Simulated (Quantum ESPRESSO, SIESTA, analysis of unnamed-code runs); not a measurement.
**CaF2 (Fm-3m):Al_Ca, a ladder of methods on one cell (SIESTA)**

Question: at which Fermi levels does Al_Ca in CaF2 (Fm-3m) change its charge, and how much of the answer depends on the k-points? The model is a cell of 81 host atoms with 1 Ca taken out and 1 Al put in.

Calculated with SIESTA 5.4.2; SIESTA numerical-orbital DFT, PBEsol, DZP basis, PseudoDojo 0.4.1 potentials converted to PSML; charged supercells in a uniform background, point-charge correction with alignment at far sites.

## (1) Set-up

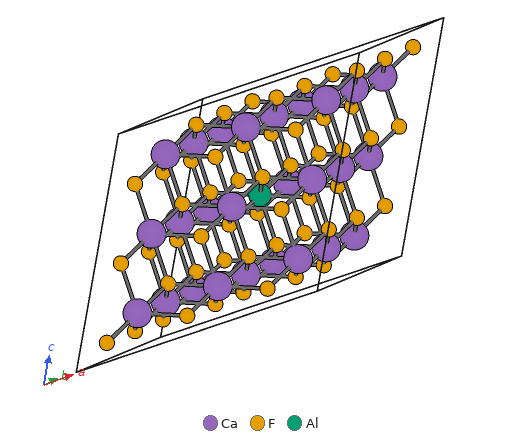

The starting structure, seen slightly off an axis (calcium purple, fluorine orange, aluminium teal).

The cell holds 81 atoms: 26 Ca, 54 F and 1 Al. Its edges and angles: a = 11.690 Å, b = 11.690 Å, c = 11.690 Å, α = 60.0°, β = 60.0°, γ = 60.0°. It derives from CaF2 (space group Fm-3m). Nearest the centre at fractional (0.333, 0.667, 0.667): Al52 at 0.00 Å, F23 at 2.39 Å, F51 at 2.39 Å, F17 at 2.39 Å, F27 at 2.39 Å, F41 at 2.39 Å, F45 at 2.39 Å, F14 at 2.39 Å.

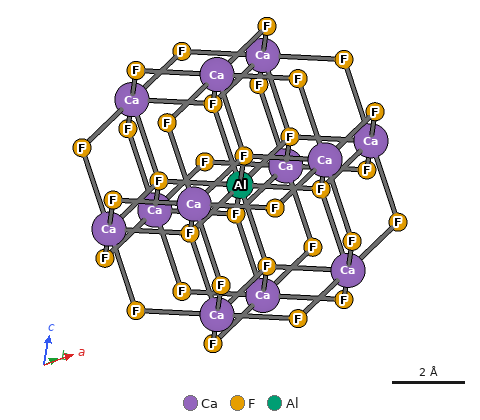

The atoms within 5 Å of the centre.

Coordinates:

```xyz
81
Lattice="0.0005 8.2661 8.2661 8.2661 0.0005 8.2661 8.2661 8.2661 0.0005" Properties=species:S:1:pos:R:3 pbc="T T T"
Ca    0.0000    0.0000    0.0000
F     4.1332    4.1332    4.1332
F     1.3777    1.3777    1.3777
Ca    2.7554    2.7554    0.0002
F     6.8886    6.8886    4.1333
F     4.1331    4.1331    1.3779
Ca    5.5108    5.5108    0.0003
F     9.6439    9.6439    4.1335
F     6.8885    6.8885    1.3780
Ca    2.7554    0.0002    2.7554
F     6.8886    4.1333    6.8886
F     4.1331    1.3779    4.1331
Ca    5.5108    2.7555    2.7555
F     9.6439    6.8887    6.8887
F     6.8885    4.1333    4.1333
Ca    8.2661    5.5109    2.7557
F    12.3993    9.6441    6.8889
F     9.6439    6.8886    4.1334
Ca    5.5108    0.0003    5.5108
F     9.6439    4.1335    9.6439
F     6.8885    1.3780    6.8885
Ca    8.2661    2.7557    5.5109
F    12.3993    6.8889    9.6441
F     9.6439    4.1334    6.8886
Ca   11.0215    5.5111    5.5111
F    15.1547    9.6443    9.6443
F    12.3992    6.8888    6.8888
Ca    0.0002    2.7554    2.7554
F     4.1333    6.8886    6.8886
F     1.3779    4.1331    4.1331
Ca    2.7555    5.5108    2.7555
F     6.8887    9.6439    6.8887
F     4.1333    6.8885    4.1333
Ca    5.5109    8.2661    2.7557
F     9.6441   12.3993    6.8889
F     6.8886    9.6439    4.1334
Ca    2.7555    2.7555    5.5108
F     6.8887    6.8887    9.6439
F     4.1333    4.1333    6.8885
Ca    5.5109    5.5109    5.5109
F     9.6441    9.6441    9.6441
F     6.8886    6.8886    6.8886
Ca    8.2663    8.2663    5.5111
F    12.3995   12.3995    9.6443
F     9.6440    9.6440    6.8888
Ca    5.5109    2.7557    8.2661
F     9.6441    6.8889   12.3993
F     6.8886    4.1334    9.6439
Ca    8.2663    5.5111    8.2663
F    12.3995    9.6443   12.3995
F     9.6440    6.8888    9.6440
Al   11.0217    8.2664    8.2664
F    15.1549   12.3996   12.3996
F    12.3994    9.6442    9.6442
Ca    0.0003    5.5108    5.5108
F     4.1335    9.6439    9.6439
F     1.3780    6.8885    6.8885
Ca    2.7557    8.2661    5.5109
F     6.8889   12.3993    9.6441
F     4.1334    9.6439    6.8886
Ca    5.5111   11.0215    5.5111
F     9.6443   15.1547    9.6443
F     6.8888   12.3992    6.8888
Ca    2.7557    5.5109    8.2661
F     6.8889    9.6441   12.3993
F     4.1334    6.8886    9.6439
Ca    5.5111    8.2663    8.2663
F     9.6443   12.3995   12.3995
F     6.8888    9.6440    9.6440
Ca    8.2664   11.0217    8.2664
F    12.3996   15.1549   12.3996
F     9.6442   12.3994    9.6442
Ca    5.5111    5.5111   11.0215
F     9.6443    9.6443   15.1547
F     6.8888    6.8888   12.3992
Ca    8.2664    8.2664   11.0217
F    12.3996   12.3996   15.1549
F     9.6442    9.6442   12.3994
Ca   11.0218   11.0218   11.0218
F    15.1550   15.1550   15.1550
F    12.3995   12.3995   12.3995
```

The host's dielectric constants go in as inputs: 2.32 for the electrons alone, 8.09 with the ions, from a response run on this crystal (DFPT, PBEsol, Quantum ESPRESSO) at that run's own cell.

The cell's shortest repeat is 11.7 Å.

The primitive cell was relaxed at this level beforehand, to 41.83 Å³.

The defect-free supercell was relaxed beforehand, from displaced atoms: they ended at most 0.01 Å from the sites they started about, so the symmetric structure holds.

## (2) Band edges

Levels are counted from the valence top, which comes from the unit cell, dense mesh; the energy of the host comes from the defect-free supercell at the defects' own k-points, so that the host's part of the sampling error cancels.

host.fdf reads:

```
SystemName                      CaF2
SystemLabel                     host
NumberOfSpecies                 2
NumberOfAtoms                   3
%block ChemicalSpeciesLabel
  1   20 Ca
  2    9 F
%endblock ChemicalSpeciesLabel
LatticeConstant                 1.0 Ang
%block LatticeVectors
     0.000158000     2.755377000     2.755377000
     2.755377000     0.000158000     2.755377000
     2.755377000     2.755377000     0.000158000
%endblock LatticeVectors
AtomicCoordinatesFormat         Fractional
%block AtomicCoordinatesAndAtomicSpecies
     0.000000000     0.000000000     0.000000000  1
     0.750001270     0.750001270     0.750001270  2
     0.249998730     0.249998730     0.249998730  2
%endblock AtomicCoordinatesAndAtomicSpecies
%block kgrid.MonkhorstPack
   10   0   0  0.00
    0  10   0  0.00
    0   0  10  0.00
%endblock kgrid.MonkhorstPack
XC.Functional                   GGA
XC.Authors                      PBEsol
PAO.BasisSize                   DZP
PAO.EnergyShift                 0.005 Ry
Mesh.Cutoff                     300 Ry
OccupationFunction              FD
ElectronicTemperature           0.01 eV
MaxSCFIterations                150
SCF.MustConverge                true
SCF.Mixer.Method                Pulay
SCF.Mixer.Weight                0.2
SCF.Mixer.History               10
SCF.DM.Tolerance                1.0e-4
SCF.H.Tolerance                 1.0e-3 eV
WriteForces                     true
Charge.Mulliken                 end
```

Command:

```bash
> OMP_NUM_THREADS=1 siesta host.fdf > host.out
```

What it wrote:

```text
Version         : 5.4.2

                           ***********************
                           *  WELCOME TO SIESTA  *
                           ***********************

[...]
reinit: Reading from file host.fdf

reinit: -----------------------------------------------------------------------
reinit: System Name: CaF2
reinit: -----------------------------------------------------------------------
reinit: System Label: host
reinit: -----------------------------------------------------------------------

initatom: Reading input for the pseudopotentials and atomic orbitals ----------
Species number:   1 Atomic number:   20 Label: Ca
Species number:   2 Atomic number:    9 Label: F

[... pseudopotential checks and orbital generation ...]

prinput: Basis input

PAO.BasisType split

%block ChemicalSpeciesLabel
    1   20 Ca                      # Species index, atomic number, species label
    2    9 F                       # Species index, atomic number, species label
%endblock ChemicalSpeciesLabel

%block PAO.Basis                 # Define Basis set
# WARNING: This information might be incomplete!
[...]
(Free)E + p*V (eV/cell)    -2393.3425
Target enthalpy (eV/cell)    -2393.3385
[...]
siesta: Final energy (eV):
siesta:  Band Struct. =    -510.388188
siesta:       Kinetic =    1243.194237
siesta:       Hartree =     615.950871
siesta:         Exch. =    -461.727381
siesta:         Corr. =     -33.750327
siesta:   Exch.-corr. =    -495.477708
siesta:  Ion-electron =   -2459.297160
siesta:       Ion-ion =   -1297.708697
siesta:         Total =   -2393.338457
siesta:         Fermi =      -6.660016
[...]
siesta: Stress tensor (static) (eV/Ang**3):
siesta:     0.000095   -0.000019   -0.000019
siesta:    -0.000019    0.000095   -0.000019
siesta:    -0.000019   -0.000019    0.000095
[...]
siesta: Cell volume =         41.834610 Ang**3
[...]
siesta: Pressure (static):
siesta:                Solid            Molecule  Units
siesta:          -0.00000104         -0.00000112  Ry/Bohr**3
siesta:          -0.00009549         -0.00010248  eV/Ang**3
siesta:          -0.15299696         -0.16419789  kBar
[...]
mulliken: Qtot =       24.000

Mulliken Atomic Populations:
Atom #   charge [q] valence [e]  Species
     1     1.298671    8.701329  Ca
     2    -0.649335    7.649335  F
     3    -0.649335    7.649335  F
 Total     0.000000

Job completed
```

Elapsed: 12 s, on 1 MPI rank of Arm Neoverse V2, shared host; peak memory 0.19 GiB.

The gap at this level is 6.52 eV.

Test of the sampling: at one point at (¼, ¼, ¼) the host's energy lies 1 meV an atom below its value on the primitive cell's dense mesh, close enough for the relaxations.

(Continued in part 2 of 3.)

[Logs are printed without paths, hosts, clocks, repeated set-up lines and the standing remarks that a program may print on its own settings, such as how far it seeks lower states.]

[Hosts, paths, dates, database ids (printed as entryN), source tags and the programs' standing remarks are cut or masked in the printed files.]

[For some hosts the program warned that the k-mesh of the response run may be too coarse for force constants and the static dielectric constant; such warnings are not shown here.]

[Charge tables in the logs are Mulliken or Hirshfeld populations, whose sizes and signs can differ; where basis functions stand at a vacancy, SIESTA counts their charge against the missing atom's valence.]

[In relaxation paths of CP2K, step 0 can be the structure after the first move, since the trajectory file begins there, and the last row can be the final structure solved once more.]

[This study's Quantum ESPRESSO runs used version 7.5.]
